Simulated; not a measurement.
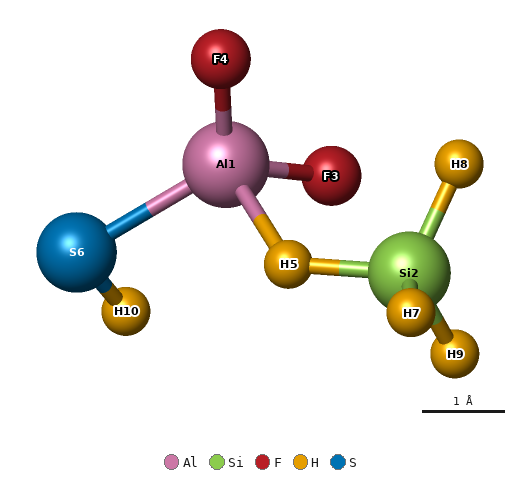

Fig. 1: The structure (ball-and-stick view, seen at a tilt; atoms are numbered from 1 in the order of the input). Sticks mark near contacts. Bond lengths as drawn: Al–F 1.64 to 1.65 Å, Al–H 1.96 Å, Al–S 2.17 Å, H–S 1.34 Å and H–Si 1.48 to 1.52 Å.

# AlSiH5SF2: single-point calculation

System: AlSiH5SF2.
Method: RKS PBE0-D4/def2-TZVPP.

The geometry is the product side of a reaction. The reaction was set up to form Al1–S6 and Si2–H5 and to break Al1–Si2 and H5–S6 (atoms counted from 1 in the order of the input); sticks are drawn by distance alone. The geometry comes from this level: PBE0-D4/def2-TZVP.

### The program's output
```
Functional definition: PBE0
  name "PBE0"
  cite "Adamo & Barone, J. Chem. Phys. 110, 6158 (1999) doi:10.1063/1.478522"
  cite "Perdew, Burke & Ernzerhof, Phys. Rev. Lett. 77, 3865 (1996) doi:10.1103/PhysRevLett.77.3865"
  parent pbe
  parameter a = 0.25
  parameter kappa = 0.804
  parameter beta = 0.06672455060314922
  exchange = (1 - a)*pbe_x(kappa = kappa, mu = beta*pi^2/3) + a*exact_x
  correlation = pbe_c(beta = beta)
1513 factors; their error is unknown
mean field evaluation 1: about -30814.0295 eV, gradient 5.2e1 eV
mean field evaluation 2: about -30807.9563 eV, gradient 8.6e1 eV
mean field evaluation 4: about -30818.0637 eV, gradient 1.8e0 eV
mean field evaluation 8: about -30818.0712 eV, gradient 2.3e-2 eV
mean field evaluation 16: about -30818.1251 eV, gradient 4.2e-5 eV
mean field -30818.12508959 eV, -1132.5452077671 hartree, gradient 4.2e-5 eV, S^2 0.000000; 0 other end points of the search recorded, 0 dependent functions left out
reference -30818.12512632 eV, -1132.5452091168 hartree; 33, 33 occupied and 225, 225 virtual orbitals, 1513 factors
Total energy: -30818.31304868 eV, -1132.5521151361 hartree
```

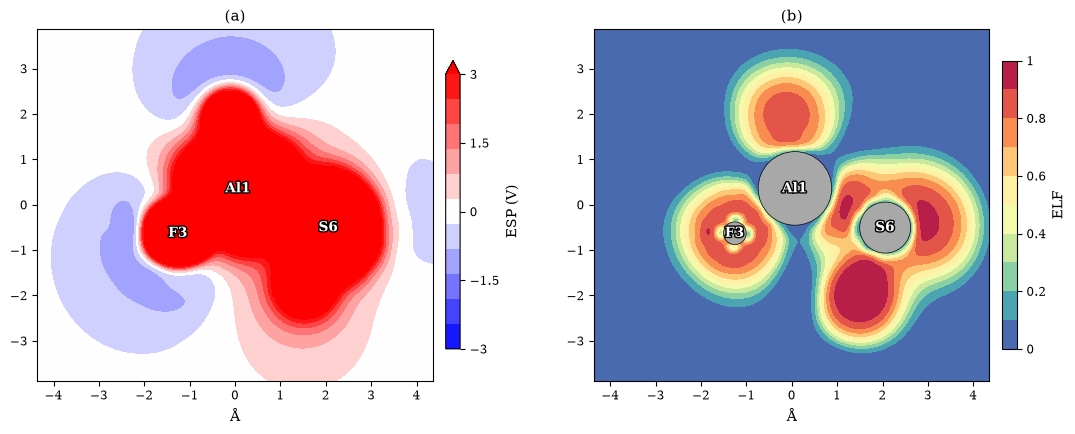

Fig. 2: (a) electrostatic potential; (b) ELF on the plane of atoms F3, Al1 and S6. Grey discs, where drawn, cover atomic cores. Atoms in the plane: Al, F and S. Al–F (1.65 Å): the ELF peaks at about 0.85 in the valence shell of F, 0.5 Å from its nucleus, and is about 0.35 at the midpoint. Al–S (2.17 Å): the ELF peaks at about 0.90 in the valence shell of S, 1.0 Å from its nucleus, and is about 0.90 at the midpoint.

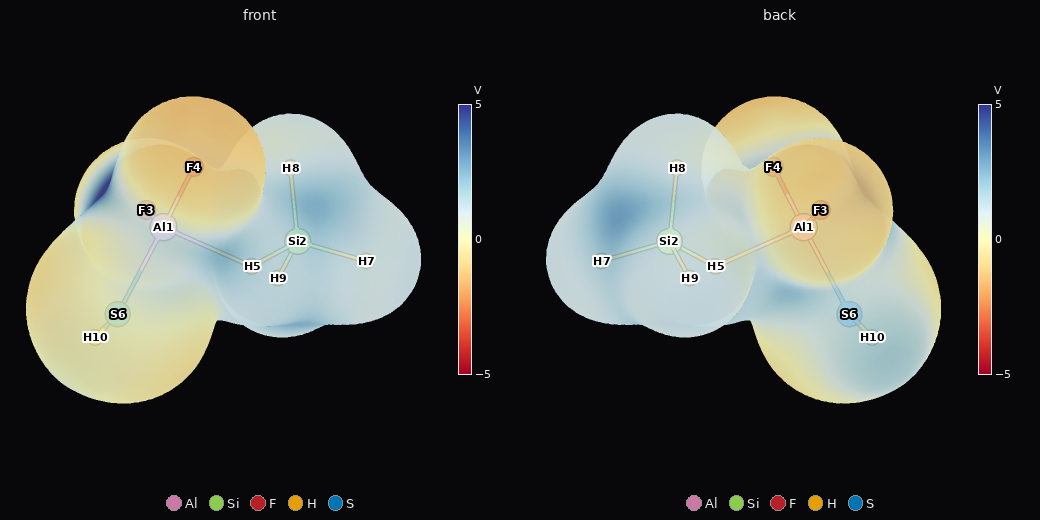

Fig. 3: The electrostatic potential painted on the density surface at 0.004 e/bohr³, seen at a tilt and from behind; red is negative and blue positive. A positive charge is drawn to the negative regions and a negative charge to the positive ones.

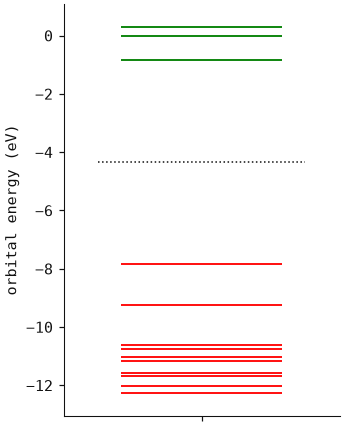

Fig. 4: Orbital energies near the frontier; the dotted line parts filled from empty levels, and levels within 0.02 eV of each other stand side by side. Highest filled −7.83 eV, lowest empty −0.84 eV, 6.99 eV apart.

The run was set up as follows.

### Input
```yaml
crystal:
  periodic: [false, false, false]
  atoms:
    - {symbol: Al, position_ang: [-1.307010, 0.249582, 0.423958]}
    - {symbol: Si, position_ang: [1.477701, 0.170933, -0.902362]}
    - {symbol: F, position_ang: [-1.424653, -0.817847, -0.831783]}
    - {symbol: F, position_ang: [-1.480733, 1.854306, 0.109281]}
    - {symbol: H, position_ang: [0.654161, 0.277432, 0.369535]}
    - {symbol: S, position_ang: [-1.571478, -0.447404, 2.460074]}
    - {symbol: H, position_ang: [2.735940, 0.869240, -0.554567]}
    - {symbol: H, position_ang: [0.752397, 0.846289, -1.995565]}
    - {symbol: H, position_ang: [1.691171, -1.269735, -1.145906]}
    - {symbol: H, position_ang: [-1.527397, -1.732997, 2.067236]}
basis:
  gaussian: {orbitals: def2-TZVPP}
hamiltonian: {xc: pbe0, dispersion: d4}
output: {orbitals: {seedname: orbitals}}
```

Command:
```bash
dft run in.yaml --threads 8 --pin off --events-out ev --progress --plain --max-ram 19148MiB
```

### Results in brief

```tsv
quantity	value
outcome	converged
total energy	−30818.3130 eV
mean-field energy	−30818.1251 eV
dispersion energy	−0.1879 eV
SCF solution under orbital rotations	stable
HOMO	−7.83 eV
LUMO	−0.84 eV
hardware	8 threads of Intel Xeon, 31 GiB of memory available, shared host
wall time	1.2 s (CPU time 7.5 s)
peak memory	0.77 GiB
```
